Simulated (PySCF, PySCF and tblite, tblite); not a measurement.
# C9H12: conformers and averaged spectra, part 2 of 3

PySCF and tblite. Atoms count from 0.

## Step 9: Couplings, conformer 1: B3LYP/pcSseg-1+pcJ-1

The job: settings as JSON, then the geometry in Å.

```
{"job": {"xc": "B3LYP", "basis": {"default": "pcSseg-1", "H": "pcJ-1"}, "nuclei": ["H", "F", "P", "Si", "B"], "kind": "j"}, "charge": 0, "multiplicity": 1}
C     -2.297260     1.064412     0.191869
C     -2.090223    -0.392920     0.569875
C     -1.095836    -1.131093    -0.332667
C      0.300160    -0.571113    -0.264737
C      1.118201    -0.837434     0.840958
C      2.395044    -0.290109     0.938325
C      2.880644     0.538736    -0.073059
C      2.079716     0.810839    -1.180144
C      0.801774     0.260235    -1.272073
H     -1.353204     1.628182     0.240663
H     -2.685421     1.159200    -0.835194
H     -3.016107     1.555052     0.865034
H     -1.739223    -0.457996     1.614040
H     -3.055114    -0.927046     0.539732
H     -1.454550    -1.094519    -1.374828
H     -1.075032    -2.195807    -0.046771
H      0.746910    -1.489612     1.637319
H      3.017740    -0.514343     1.808199
H      3.882666     0.968265     0.001005
H      2.451467     1.456447    -1.979875
H      0.178725     0.477565    -2.144408
```

Standard output:

```text
coarse grid: 17216 points
cycle   1  E = -350.0298677725  dE =  1.049e+00  |g| = 4.982e-01  |ddm| = 3.955e+00
cycle   2  E = -350.0085805050  dE =  2.129e-02  |g| = 5.834e-01  |ddm| = 1.026e+00
cycle   3  E = -350.1005202409  dE = -9.194e-02  |g| = 4.475e-02  |ddm| = 5.777e-01
cycle   4  E = -350.1006810910  dE = -1.609e-04  |g| = 3.504e-02  |ddm| = 7.566e-02
cycle   5  E = -350.1009788109  dE = -2.977e-04  |g| = 1.150e-02  |ddm| = 4.067e-02
cycle   6  E = -350.1010128692  dE = -3.406e-05  |g| = 3.208e-03  |ddm| = 1.300e-02
cycle   7  E = -350.1010155033  dE = -2.634e-06  |g| = 3.807e-04  |ddm| = 3.105e-03
final grid: 165336 points
cycle   8  E = -350.1746654925  dE = -5.687e-05  |g| = 6.485e-03  |ddm| = 4.095e-02
cycle   9  E = -350.1746607664  dE =  4.726e-06  |g| = 7.736e-03  |ddm| = 1.298e-02
cycle  10  E = -350.1746765664  dE = -1.580e-05  |g| = 7.797e-04  |ddm| = 7.459e-03
cycle  11  E = -350.1746766868  dE = -1.204e-07  |g| = 4.214e-04  |ddm| = 1.128e-03
cycle  12  E = -350.1746767349  dE = -4.813e-08  |g| = 8.396e-05  |ddm| = 4.327e-04
cycle  13  E = -350.1746767366  dE = -1.681e-09  |g| = 2.584e-05  |ddm| = 9.686e-05
cycle  14  E = -350.1746767367  dE = -1.643e-10  |g| = 3.136e-06  |ddm| = 2.566e-05
converged SCF energy = -350.1746767367

Indirect spin-spin couplings (Hz)
  i      j    bonds     total        FC       PSO       DSO        SD
  9 H   10 H    2    -13.907   -13.816     2.119    -2.210         -
  9 H   11 H    2    -14.407   -14.289     2.269    -2.386         -
  9 H   12 H    3      4.159     4.257     0.223    -0.320         -
  9 H   13 H    3     16.747    17.151     2.304    -2.709         -
  9 H   14 H    4     -0.354    -0.246     0.313    -0.421         -
  9 H   15 H    4     -0.779    -0.540     1.319    -1.558         -
  9 H   20 H    6      0.314     0.159    -0.848     1.003         -
 10 H   11 H    2    -14.312   -14.177     2.339    -2.475         -
 10 H   12 H    3     16.196    16.598     2.306    -2.708         -
 10 H   13 H    3      4.282     4.412     0.390    -0.520         -
 10 H   15 H    4     -0.564    -0.361     1.177    -1.380         -
 10 H   20 H    6      0.237     0.052    -0.994     1.179         -
 11 H   12 H    3      3.785     3.894     0.273    -0.382         -
 11 H   13 H    3      3.759     3.892     0.360    -0.493         -
 11 H   14 H    4     -0.454    -0.244     1.202    -1.411         -
 11 H   15 H    4      1.241     1.434     1.407    -1.601         -
 12 H   13 H    2    -15.035   -15.023     1.893    -1.905         -
 12 H   14 H    3     14.642    15.001     2.249    -2.607         -
 12 H   15 H    3      3.654     3.679     0.167    -0.192         -
 12 H   16 H    5      0.262    -0.041    -1.591     1.894         -
 12 H   19 H    6     -0.198    -0.038     0.703    -0.863         -
 13 H   14 H    3      3.499     3.559     0.218    -0.279         -
 13 H   15 H    3      4.831     4.852    -0.032     0.012         -
 13 H   18 H    7     -0.224    -0.070     0.772    -0.926         -
 14 H   15 H    2    -14.273   -14.280     1.768    -1.761         -
 14 H   16 H    4     -0.352    -0.142     1.262    -1.473         -
 14 H   17 H    5      0.190     0.396     1.059    -1.265         -
 14 H   18 H    6     -0.330    -0.136     0.881    -1.075         -
 14 H   20 H    4     -0.182    -0.495    -1.712     2.026         -
 15 H   16 H    4     -0.648    -0.840    -1.182     1.375         -
 15 H   17 H    5      0.170     0.294     0.631    -0.756         -
 15 H   18 H    6     -0.841    -0.650     0.869    -1.061         -
 15 H   19 H    5      0.294     0.490     0.992    -1.187         -
 15 H   20 H    4     -0.825    -0.650     0.985    -1.161         -
 16 H   17 H    3      8.581     8.798     0.030    -0.248         -
 16 H   18 H    4      0.776     1.088     1.445    -1.756         -
 16 H   19 H    5      0.370     0.692     1.460    -1.781         -
 16 H   20 H    4      1.492     1.814     1.524    -1.847         -
 17 H   18 H    3      8.214     8.450     0.183    -0.419         -
 17 H   19 H    4      0.909     1.233     1.496    -1.820         -
 17 H   20 H    5      0.353     0.674     1.460    -1.780         -
 18 H   19 H    3      8.314     8.554     0.181    -0.421         -
 18 H   20 H    4      0.804     1.115     1.444    -1.755         -
 19 H   20 H    3      8.421     8.629     0.036    -0.244         -
```

Run time: 62 s. Hardware: 1 thread of Arm Neoverse V2, shared host; peak memory 1.4 GiB.

This run: HOMO -6.74 eV, LUMO -0.35 eV; dipole 0.35 D.

## Step 10: Couplings, conformer 2: B3LYP/pcSseg-1+pcJ-1

The job: settings as JSON, then the geometry in Å.

```
{"job": {"xc": "B3LYP", "basis": {"default": "pcSseg-1", "H": "pcJ-1"}, "nuclei": ["H", "F", "P", "Si", "B"], "kind": "j"}, "charge": 0, "multiplicity": 1}
C     -3.339597     0.116045    -0.155174
C     -1.890973    -0.342042    -0.130488
C     -0.897304     0.814605    -0.009776
C      0.534168     0.354248     0.014052
C      1.261111     0.206482    -1.172954
C      2.571304    -0.267810    -1.158181
C      3.179647    -0.605225     0.050014
C      2.467898    -0.462953     1.240297
C      1.158103     0.012018     1.219620
H     -4.031442    -0.735279    -0.243465
H     -3.601859     0.664467     0.764203
H     -3.531766     0.790724    -1.005280
H     -1.728346    -1.040505     0.708306
H     -1.659425    -0.916108    -1.044149
H     -1.117883     1.385749     0.908016
H     -1.048650     1.510689    -0.852136
H      0.791369     0.473369    -2.124380
H      3.122416    -0.370851    -2.096393
H      4.207962    -0.974523     0.064320
H      2.937458    -0.720690     2.193024
H      0.606889     0.124533     2.158045
```

Standard output:

```text
coarse grid: 17216 points
cycle   1  E = -350.0306451732  dE =  1.048e+00  |g| = 4.952e-01  |ddm| = 3.965e+00
cycle   2  E = -350.0134566001  dE =  1.719e-02  |g| = 5.670e-01  |ddm| = 1.010e+00
cycle   3  E = -350.1009141406  dE = -8.746e-02  |g| = 3.355e-02  |ddm| = 5.456e-01
cycle   4  E = -350.1010270809  dE = -1.129e-04  |g| = 2.468e-02  |ddm| = 5.499e-02
cycle   5  E = -350.1011698213  dE = -1.427e-04  |g| = 8.886e-03  |ddm| = 2.890e-02
cycle   6  E = -350.1011883970  dE = -1.858e-05  |g| = 3.197e-03  |ddm| = 1.039e-02
cycle   7  E = -350.1011911633  dE = -2.766e-06  |g| = 2.514e-04  |ddm| = 3.232e-03
final grid: 165336 points
cycle   8  E = -350.1754770396  dE = -5.534e-05  |g| = 6.841e-03  |ddm| = 4.097e-02
cycle   9  E = -350.1754723964  dE =  4.643e-06  |g| = 7.998e-03  |ddm| = 1.344e-02
cycle  10  E = -350.1754894848  dE = -1.709e-05  |g| = 7.833e-04  |ddm| = 7.585e-03
cycle  11  E = -350.1754896176  dE = -1.328e-07  |g| = 3.938e-04  |ddm| = 1.121e-03
cycle  12  E = -350.1754896587  dE = -4.113e-08  |g| = 9.176e-05  |ddm| = 4.039e-04
cycle  13  E = -350.1754896607  dE = -2.029e-09  |g| = 2.615e-05  |ddm| = 1.088e-04
cycle  14  E = -350.1754896609  dE = -1.669e-10  |g| = 3.064e-06  |ddm| = 2.584e-05
converged SCF energy = -350.1754896609

Indirect spin-spin couplings (Hz)
  i      j    bonds     total        FC       PSO       DSO        SD
  9 H   10 H    2    -14.318   -14.169     2.426    -2.576         -
  9 H   11 H    2    -14.334   -14.185     2.425    -2.575         -
  9 H   12 H    3      3.718     3.842     0.335    -0.459         -
  9 H   13 H    3      3.733     3.857     0.334    -0.457         -
  9 H   14 H    4     -0.504    -0.289     1.203    -1.418         -
  9 H   15 H    4     -0.504    -0.288     1.202    -1.417         -
 10 H   11 H    2    -13.841   -13.713     2.335    -2.462         -
 10 H   12 H    3      4.233     4.354     0.393    -0.514         -
 10 H   13 H    3     16.453    16.865     2.348    -2.760         -
 10 H   15 H    4     -0.344    -0.241     0.320    -0.424         -
 11 H   12 H    3     16.448    16.860     2.347    -2.760         -
 11 H   13 H    3      4.223     4.345     0.394    -0.516         -
 11 H   14 H    4     -0.344    -0.240     0.319    -0.423         -
 12 H   13 H    2    -15.366   -15.375     1.739    -1.730         -
 12 H   14 H    3      4.746     4.776     0.208    -0.238         -
 12 H   15 H    3     14.778    15.145     2.257    -2.624         -
 12 H   17 H    6     -0.184    -0.047     0.607    -0.745         -
 12 H   20 H    5      0.235     0.036    -1.098     1.297         -
 13 H   14 H    3     14.800    15.167     2.257    -2.624         -
 13 H   15 H    3      4.734     4.765     0.207    -0.238         -
 13 H   16 H    5      0.229     0.040    -1.051     1.240         -
 13 H   19 H    6     -0.182    -0.046     0.601    -0.737         -
 14 H   15 H    2    -13.615   -13.644     1.701    -1.671         -
 14 H   16 H    4     -0.552    -0.359     1.136    -1.330         -
 14 H   17 H    5      0.218     0.416     1.021    -1.220         -
 14 H   18 H    6     -0.544    -0.354     0.867    -1.057         -
 14 H   20 H    4     -0.367    -0.627    -1.467     1.727         -
 15 H   16 H    4     -0.347    -0.612    -1.491     1.757         -
 15 H   18 H    6     -0.520    -0.330     0.868    -1.058         -
 15 H   19 H    5      0.213     0.412     1.025    -1.224         -
 15 H   20 H    4     -0.529    -0.334     1.150    -1.346         -
 16 H   17 H    3      8.490     8.707     0.056    -0.273         -
 16 H   18 H    4      0.775     1.088     1.455    -1.768         -
 16 H   19 H    5      0.363     0.684     1.467    -1.789         -
 16 H   20 H    4      1.526     1.849     1.534    -1.857         -
 17 H   18 H    3      8.263     8.503     0.189    -0.429         -
 17 H   19 H    4      0.901     1.226     1.502    -1.827         -
 17 H   20 H    5      0.364     0.685     1.467    -1.788         -
 18 H   19 H    3      8.265     8.504     0.189    -0.428         -
 18 H   20 H    4      0.773     1.086     1.454    -1.767         -
 19 H   20 H    3      8.495     8.713     0.054    -0.272         -
```

Run time: 66 s. Hardware: 1 thread of Arm Neoverse V2, shared host; peak memory 1.4 GiB.

This run: HOMO -6.73 eV, LUMO -0.31 eV; dipole 0.38 D.

## Step 11: Boltzmann average: properties at WP04/pcSseg-1 in chloroform

The job: settings as JSON, then the geometry in Å.

```
{"job": {"study": "conf", "smiles": "CCCc1ccccc1", "search": {"seed": 1749, "n_embed": 90, "ff_keep": 18, "window": 3.0, "nmax": 7, "temps": [200, 250, 298.15, 350, 400], "t_ref": 298.15, "order": 0.0005, "geom": true}, "level": {"nmr": {"xc": "WP04", "basis": "pcSseg-1", "solvent": "chloroform"}, "sp": {"xc": "B3LYP", "basis": "def2-SVPD", "solvent": "chloroform"}, "j": {"xc": "B3LYP", "basis": {"default": "pcSseg-1", "H": "pcJ-1"}, "nuclei": ["H", "F", "P", "Si", "B"], "top": 4}}, "kind": "conf"}, "charge": 0, "multiplicity": 1}
C     -2.297260     1.064412     0.191869
C     -2.090223    -0.392920     0.569875
C     -1.095836    -1.131093    -0.332667
C      0.300160    -0.571113    -0.264737
C      1.118201    -0.837434     0.840958
C      2.395044    -0.290109     0.938325
C      2.880644     0.538736    -0.073059
C      2.079716     0.810839    -1.180144
C      0.801774     0.260235    -1.272073
H     -1.353204     1.628182     0.240663
H     -2.685421     1.159200    -0.835194
H     -3.016107     1.555052     0.865034
H     -1.739223    -0.457996     1.614040
H     -3.055114    -0.927046     0.539732
H     -1.454550    -1.094519    -1.374828
H     -1.075032    -2.195807    -0.046771
H      0.746910    -1.489612     1.637319
H      3.017740    -0.514343     1.808199
H      3.882666     0.968265     0.001005
H      2.451467     1.456447    -1.979875
H      0.178725     0.477565    -2.144408
```

Standard output:

```text
conformer  sym    E(xTB)   E(DFT)   G(298.15 K)  weight  dipole/D
    1     C1      0.000    0.000    0.000   0.6329    0.556
    2     Cs      0.124    0.188    0.323   0.3671    0.544

mean shielding (ppm) by class
class atoms           200 K      250 K   298.15 K      350 K      400 K
  0 C  0            156.437    156.405    156.386    156.373    156.365
  1 C  1            141.203    141.164    141.141    141.125    141.115
  2 C  2            131.967    131.948    131.936    131.928    131.923
  3 C  3             22.906     22.892     22.884     22.878     22.875
  4 C  4,8           37.858     37.867     37.873     37.876     37.879
  5 C  5,7           39.244     39.242      39.24     39.239     39.238
  6 C  6             41.472     41.473     41.474     41.474     41.475
  7 H  9,10,11       30.728     30.724     30.722      30.72     30.719
  8 H  12,13          30.15     30.152     30.153     30.154     30.154
  9 H  14,15         29.117     29.118     29.119      29.12      29.12
 10 H  16,20         24.448     24.448     24.448     24.448     24.448
 11 H  17,19         24.361     24.361     24.362     24.362     24.362
 12 H  18            24.441     24.442     24.442     24.442     24.442
```

The search (ETKDG and KDG, MMFF94s, GFN2-xTB) embedded 90 structures, kept 2 distinct ones after the force field and 2 after xTB; 2 were carried on (window 3.0 kcal/mol at the search's own energies). Energies: B3LYP/def2-SVPD in chloroform with D3(BJ).

Conformer by conformer (298 K):

```
no.  group  mirror pair  ΔE xTB  ΔE DFT    ΔG  weight (%)  μ (D)  C0–C1–C2–C3 (°)  C1–C2–C3–C4 (°)     A, B, C (GHz)
  1     C1          yes    0.00    0.00  0.00        63.3   0.56               63               76  3.26, 1.06, 0.95
  2     Cs           no    0.12    0.19  0.32        36.7   0.54             -180               89  4.36, 0.86, 0.77
```

Energies in kcal/mol. ΔG holds xTB vibrations and rotation, symmetry numbers and mirror pairs.

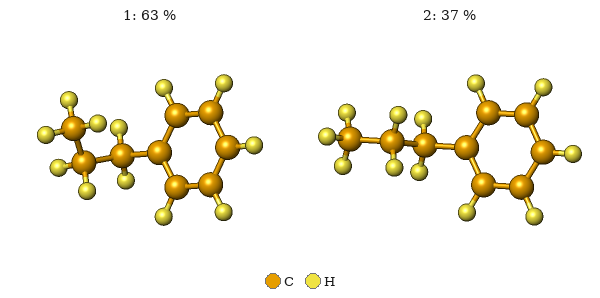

The conformers with their weights.

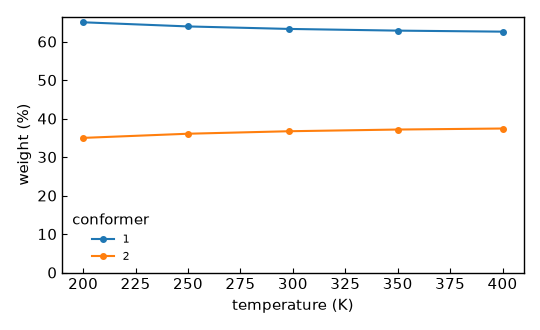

Weights against temperature.

Other ways of weighting, at the same temperature:

| scheme | 1 | 2 | mean μ (D) |
| --- | --- | --- | --- |
| DFT free energy | 63 | 37 | 0.55 |
| DFT energy, symmetry counted | 73 | 27 | 0.55 |
| DFT energy alone | 58 | 42 | 0.55 |
| xTB energy, symmetry counted | 71 | 29 | 0.55 |
| xTB free energy | 61 | 39 | 0.55 |
| lowest conformer only | 100 | 0 | 0.56 |
| equal weights | 50 | 50 | 0.55 |

Shifts against references run at the same level (1H TMS 31.55, 13C TMS 173.1 ppm of shielding), by class of atoms, at 298 K:

| atoms | environment | no. 1 | no. 2 | average | measured |
| --- | --- | --- | --- | --- | --- |
| C3 | substituted aromatic carbon | 149.8 | 151.1 | 150.2 | – |
| C4, C8 | aromatic CH | 135.6 | 134.7 | 135.2 | – |
| C5, C7 | aromatic CH | 133.8 | 134.0 | 133.9 | – |
| C6 | aromatic CH | 131.7 | 131.6 | 131.6 | – |
| C2 | sp3 CH2 on an aromatic ring | 40.5 | 42.3 | 41.2 | 38.3 |
| C1 | sp3 CH2 | 30.7 | 34.2 | 32.0 | 24.8 |
| C0 | methyl carbon | 15.6 | 18.6 | 16.7 | 13.8 |
| H17, H19 | hydrogen on an aromatic CH | 7.19 | 7.18 | 7.19 | – |
| H18 | hydrogen on an aromatic CH | 7.11 | 7.09 | 7.11 | – |
| H16, H20 | hydrogen on an aromatic CH | 7.10 | 7.10 | 7.10 | – |
| H14, H15 | hydrogen on an sp3 CH2 on an aromatic ring | 2.48 | 2.34 | 2.43 | 2.59 |
| H12, H13 | hydrogen on an sp3 CH2 | 1.46 | 1.29 | 1.39 | 1.65 |
| H9, H10, H11 | hydrogen on a methyl carbon | 0.68 | 1.07 | 0.83 | 0.95 |

Measured: solution, not stated per compound (mostly CDCl3 or CCl4); Pretsch, Buehlmann, Badertscher, Structure Determination of Organic Compounds, 4th ed. (2009).

Couplings (Hz, B3LYP/pcSseg-1+pcJ-1; one pair named for each class, the eight largest averages at most for each number of bonds), from conformers that hold 100 % of the weight:

| pair | bonds | no. 1 | no. 2 | average |
| --- | --- | --- | --- | --- |
| H12–H13 | 2 | -15.0 | -15.4 | -15.2 |
| H9–H10 | 2 | -14.2 | -14.2 | -14.2 |
| H14–H15 | 2 | -14.3 | -13.6 | -14.0 |
| H16–H17 | 3 | 8.5 | 8.5 | 8.5 |
| H17–H18 | 3 | 8.3 | 8.3 | 8.3 |
| H9–H12 | 3 | 8.2 | 8.1 | 8.2 |
| H12–H14 | 3 | 9.7 | 4.7 | 7.9 |
| H12–H15 | 3 | 3.6 | 14.8 | 7.7 |
| H16–H20 | 4 | 1.5 | 1.5 | 1.5 |
| H17–H19 | 4 | 0.9 | 0.9 | 0.9 |
| H16–H18 | 4 | 0.8 | 0.8 | 0.8 |

Effective distances for nuclear Overhauser effects, ⟨r⁻⁶⟩^(−1/6) as a mean over all pairs of two classes, so longer than the nearest pair where a class holds remote atoms (Å): H17···H18 2.49; H12···H14 2.60; H9···H12 2.63; H14···H16 2.74; H16···H17 2.78; H9···H14 3.10; H12···H16 3.29; H9···H16 3.86.

## Step 12: Shieldings, conformer 1: B97-D/pcSseg-1

The job: settings as JSON, then the geometry in Å.

```
{"job": {"xc": "B97-D", "basis": "pcSseg-1", "kind": "nmr", "pop": false}, "charge": 0, "multiplicity": 1}
C     -2.297260     1.064412     0.191869
C     -2.090223    -0.392920     0.569875
C     -1.095836    -1.131093    -0.332667
C      0.300160    -0.571113    -0.264737
C      1.118201    -0.837434     0.840958
C      2.395044    -0.290109     0.938325
C      2.880644     0.538736    -0.073059
C      2.079716     0.810839    -1.180144
C      0.801774     0.260235    -1.272073
H     -1.353204     1.628182     0.240663
H     -2.685421     1.159200    -0.835194
H     -3.016107     1.555052     0.865034
H     -1.739223    -0.457996     1.614040
H     -3.055114    -0.927046     0.539732
H     -1.454550    -1.094519    -1.374828
H     -1.075032    -2.195807    -0.046771
H      0.746910    -1.489612     1.637319
H      3.017740    -0.514343     1.808199
H      3.882666     0.968265     0.001005
H      2.451467     1.456447    -1.979875
H      0.178725     0.477565    -2.144408
```

Standard output:

```text
coarse grid: 17216 points
cycle   1  E = -349.7106378320  dE =  8.045e-01  |g| = 5.974e-01  |ddm| = 4.330e+00
cycle   2  E = -349.6071568726  dE =  1.035e-01  |g| = 8.658e-01  |ddm| = 1.529e+00
cycle   3  E = -349.8149204140  dE = -2.078e-01  |g| = 7.760e-02  |ddm| = 9.957e-01
cycle   4  E = -349.8156479049  dE = -7.275e-04  |g| = 5.434e-02  |ddm| = 1.358e-01
cycle   5  E = -349.8164448353  dE = -7.969e-04  |g| = 1.481e-02  |ddm| = 6.571e-02
cycle   6  E = -349.8164990359  dE = -5.420e-05  |g| = 6.197e-03  |ddm| = 2.081e-02
cycle   7  E = -349.8165089313  dE = -9.895e-06  |g| = 1.119e-03  |ddm| = 6.460e-03
final grid: 165336 points
cycle   8  E = -349.8642396883  dE = -1.518e-04  |g| = 1.019e-02  |ddm| = 6.712e-02
cycle   9  E = -349.8642091755  dE =  3.051e-05  |g| = 1.456e-02  |ddm| = 2.464e-02
cycle  10  E = -349.8642662476  dE = -5.707e-05  |g| = 1.786e-03  |ddm| = 1.637e-02
cycle  11  E = -349.8642669216  dE = -6.741e-07  |g| = 7.956e-04  |ddm| = 2.373e-03
cycle  12  E = -349.8642670751  dE = -1.535e-07  |g| = 2.692e-04  |ddm| = 9.390e-04
cycle  13  E = -349.8642670942  dE = -1.911e-08  |g| = 9.243e-05  |ddm| = 3.657e-04
cycle  14  E = -349.8642670966  dE = -2.340e-09  |g| = 1.736e-05  |ddm| = 1.043e-04
cycle  15  E = -349.8642670967  dE = -7.321e-11  |g| = 5.250e-06  |ddm| = 2.070e-05
converged SCF energy = -349.8642670967

GIAO shielding tensors (ppm)
atom      isotropic    diamagn.    paramagn.     s11        s22        s33       span
  0 C      164.548     247.254     -82.706    151.835    164.746    177.063     25.228
  1 C      148.822     246.930     -98.108    138.006    147.140    161.319     23.313
  2 C      137.445     247.324    -109.880    127.637    131.908    152.790     25.153
  3 C       37.796     260.888    -223.092    -55.583      1.139    167.832    223.415
  4 C       51.918     251.959    -200.042    -48.648     44.788    159.612    208.260
  5 C       51.510     253.351    -201.841    -53.653     41.674    166.509    220.162
  6 C       54.083     253.192    -199.109    -49.068     42.803    168.513    217.580
  7 C       52.586     253.362    -200.776    -51.526     43.098    166.184    217.710
  8 C       49.498     252.207    -202.708    -52.418     49.027    151.887    204.305
  9 H       30.627      32.428      -1.801     25.544     32.465     33.873      8.328
 10 H       30.824      30.157       0.667     27.239     28.669     36.565      9.326
 11 H       30.502      27.907       2.595     26.024     27.808     37.673     11.649
 12 H       29.991      31.996      -2.005     25.435     29.517     35.021      9.586
 13 H       29.679      28.656       1.023     25.230     27.992     35.814     10.583
 14 H       29.298      32.195      -2.897     25.730     28.751     33.412      7.682
 15 H       28.440      30.765      -2.325     24.698     27.434     33.189      8.491
 16 H       24.303      33.637      -9.334     20.784     22.886     29.238      8.454
 17 H       24.177      29.913      -5.735     20.984     24.559     26.990      6.006
 18 H       24.301      28.975      -4.675     21.218     25.025     26.659      5.441
 19 H       24.269      30.094      -5.825     21.050     24.663     27.095      6.045
 20 H       24.389      34.132      -9.744     21.248     23.014     28.905      7.657
```

It took 45 s on 1 thread of Arm Neoverse V2, shared host; peak memory 0.99 GiB.

Key values: HOMO -5.91 eV, LUMO -0.98 eV; dipole 0.40 D.

(Part 2 of 3 ends here.)
